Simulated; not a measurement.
## Run report: HF, geometry relaxation

HF, computed with RKS PBE0-D4/def2-TZVP.

Figures and captions count atoms from 1; the log counts them from 0 in places.

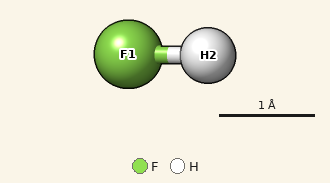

Fig. 1: The structure as given in the input (ball-and-stick view, seen at a tilt; atoms are numbered from 1 in the order of the input). Bond lengths as drawn: F–H 0.93 Å.

**The input**
```yaml
crystal:
  periodic: [false, false, false]
  atoms:
    - {symbol: F, position_ang: [1.861422, -0.422099, -1.669880]}
    - {symbol: H, position_ang: [1.559762, -0.246143, -0.804409]}
basis:
  gaussian: {orbitals: def2-TZVP}
hamiltonian: {xc: pbe0, dispersion: d4}
relax: {f_tol: 0.005, max_steps: 200}
```

Run on 8 threads of Intel Xeon, 31 GiB of memory available, shared host.

Command:
```bash
dft run in.yaml --threads 8 --pin off --events-out ev --progress --plain --max-ram 19148MiB
```

**Output**
```
Functional definition: PBE0
  name "PBE0"
  cite "Adamo & Barone, J. Chem. Phys. 110, 6158 (1999) doi:10.1063/1.478522"
  cite "Perdew, Burke & Ernzerhof, Phys. Rev. Lett. 77, 3865 (1996) doi:10.1103/PhysRevLett.77.3865"
  parent pbe
  parameter a = 0.25
  parameter kappa = 0.804
  parameter beta = 0.06672455060314922
  exchange = (1 - a)*pbe_x(kappa = kappa, mu = beta*pi^2/3) + a*exact_x
  correlation = pbe_c(beta = beta)
200 factors; their error is unknown
mean field evaluation 1: about -2730.4159 eV, gradient 3.1e1 eV
mean field evaluation 2: about -2729.1104 eV, gradient 4.6e1 eV
mean field evaluation 4: about -2731.7839 eV, gradient 1.3e-1 eV
mean field evaluation 8: about -2731.7966 eV, gradient 1.2e-2 eV
mean field -2731.79655663 eV, -100.3916717781 hartree, gradient 6.9e-6 eV, S^2 0.000000; 0 other end points of the search recorded, 0 dependent functions left out
the calculation of the forces begins
reference -2731.79656526 eV, -100.3916720953 hartree; 5, 5 occupied and 32, 32 virtual orbitals, 200 factors
relax step   1: F+E_penalty+E_count = -2731.79807426 eV  Δ(F+E_penalty+E_count) = +0.000e0 eV  max|allowed force component| = 7.096e-1 eV/Å  Δτ_max = 0.0000 Å  (21 SCF iters, accepted)
these checks for a lower state are left out or cut short: starts, cluster_reference, orbital_swaps, neighbouring_geometries, increment
200 factors; their error is unknown
mean field evaluation 16: about -2731.7888 eV, gradient 1.2e-3 eV
mean field -2731.80147070 eV, -100.3918523668 hartree, gradient 2.5e-5 eV, S^2 0.000000; 0 other end points of the search recorded, 0 dependent functions left out
the calculation of the forces begins
reference -2731.80147918 eV, -100.3918526784 hartree; 5, 5 occupied and 32, 32 virtual orbitals, 200 factors
relax step   2: F+E_penalty+E_count = -2731.80298490 eV  Δ(F+E_penalty+E_count) = -4.911e-3 eV  max|allowed force component| = 1.534e-1 eV/Å  Δτ_max = 0.0052 Å  (25 SCF iters, accepted)
these checks for a lower state are left out or cut short: starts, cluster_reference, orbital_swaps, neighbouring_geometries, increment
200 factors; their error is unknown
mean field -2731.80169972 eV, -100.3918607831 hartree, gradient 2.5e-5 eV, S^2 0.000000; 0 other end points of the search recorded, 0 dependent functions left out
the calculation of the forces begins
reference -2731.80170816 eV, -100.3918610931 hartree; 5, 5 occupied and 32, 32 virtual orbitals, 200 factors
relax step   3: F+E_penalty+E_count = -2731.80321298 eV  Δ(F+E_penalty+E_count) = -2.281e-4 eV  max|allowed force component| = 5.371e-3 eV/Å  Δτ_max = 0.0014 Å  (25 SCF iters, accepted)
these checks for a lower state are left out or cut short: starts, cluster_reference, orbital_swaps, neighbouring_geometries, increment
200 factors; their error is unknown
mean field evaluation 32: about -2731.7890 eV, gradient 2.0e-5 eV
mean field -2731.80169996 eV, -100.3918607918 hartree, gradient 2.5e-5 eV, S^2 0.000000; 0 other end points of the search recorded, 0 dependent functions left out
the calculation of the forces begins
reference -2731.80170840 eV, -100.3918611018 hartree; 5, 5 occupied and 32, 32 virtual orbitals, 200 factors
relax step   4: F+E_penalty+E_count = -2731.80321326 eV  Δ(F+E_penalty+E_count) = -2.710e-7 eV  max|allowed force component| = 7.360e-4 eV/Å  Δτ_max = 0.0001 Å  (25 SCF iters, accepted)
```

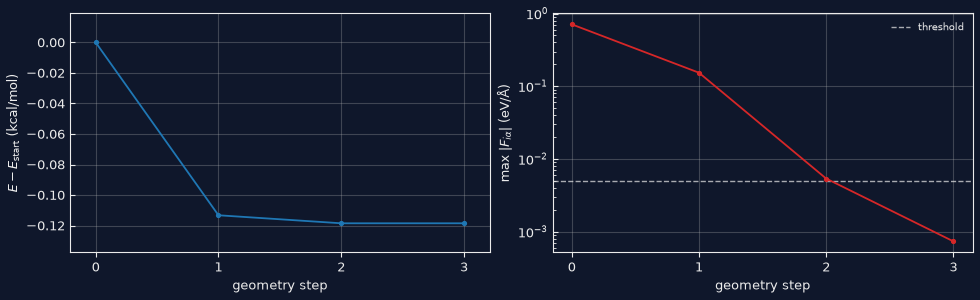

Fig. 2: Progress of the relaxation, step by step (the first geometry is step 0 here and step 1 in the log). The largest moves after the best rigid fit, 0.007 Å, are those of F1 and H2. By element the largest moves are H 0.007 Å, F 0.007 Å. Among the contacts that change: F1–H2 0.933 → 0.920 Å. Over 3 geometry steps the energy falls by 0.12 kcal/mol. The largest force component goes from 0.71 to 0.00074 eV/Å. (Atoms are counted from 1 in the order of the input.)

```
200 factors; their error is unknown
mean field -2731.80169996 eV, -100.3918607918 hartree, gradient 2.5e-5 eV, S^2 0.000000; 1 other end points of the search recorded, 0 dependent functions left out
the calculation of the forces begins
reference -2731.80170840 eV, -100.3918611018 hartree; 5, 5 occupied and 32, 32 virtual orbitals, 200 factors
Total energy: -2731.80322169 eV, -100.3919167145 hartree
Atom 0 at     1.859288    -0.420854    -1.663756 Å, force    -0.000257     0.000150     0.000736 eV/Å
Atom 1 at     1.561896    -0.247388    -0.810533 Å, force     0.000257    -0.000150    -0.000736 eV/Å
Dipole moment:    -0.129559     0.075571     0.371708 e Å
```

**Trajectory as extended XYZ (Å, eV, eV/Å), 4 frames, from step=1 to step=4**
```
2
Properties=species:S:1:pos:R:3:forces:R:3 step=1 energy=-2731.79807
F     1.8614   -0.4221   -1.6699   -0.2473   0.1443   0.7096
H     1.5598   -0.2461   -0.8044    0.2473  -0.1443  -0.7096
2
Properties=species:S:1:pos:R:3:forces:R:3 step=2 energy=-2731.80298
F     1.8597   -0.4211   -1.6650   -0.0535   0.0312   0.1534
H     1.5615   -0.2471   -0.8093    0.0535  -0.0312  -0.1534
2
Properties=species:S:1:pos:R:3:forces:R:3 step=3 energy=-2731.80321
F     1.8593   -0.4208   -1.6637    0.0019  -0.0011  -0.0054
H     1.5619   -0.2474   -0.8106   -0.0019   0.0011   0.0054
2
Properties=species:S:1:pos:R:3:forces:R:3 step=4 energy=-2731.80321
F     1.8593   -0.4209   -1.6638   -0.0003   0.0001   0.0007
H     1.5619   -0.2474   -0.8105    0.0003  -0.0001  -0.0007
```

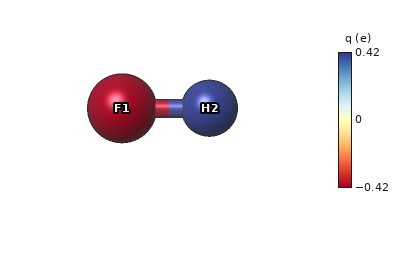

Fig. 3: Mulliken charges, as the colour of each atom (ball-and-stick view, seen on its broad side; atoms are numbered from 1 in the order of the input; Mulliken charges depend strongly on the basis). By element: F −0.40 and H +0.40 e.

**Key numbers**

| quantity | value |
| --- | --- |
| outcome | converged |
| total energy | −2731.8032 eV |
| mean-field energy | −2731.8017 eV |
| dispersion energy | −0.0015 eV |
| SCF solution under orbital rotations | stable |
| largest force (length of the vector) at the end | 0.001 eV/Å |
| dipole moment | 1.93 D |
| peak memory | 0.52 GiB |

Cost: the PBE0-D4/def2-TZVP relaxation behind this (2 atoms in its input) took 0.25 s on 8 threads of Intel Xeon 6975P-C. The machine was shared, so the time is rough. The program was a development build.
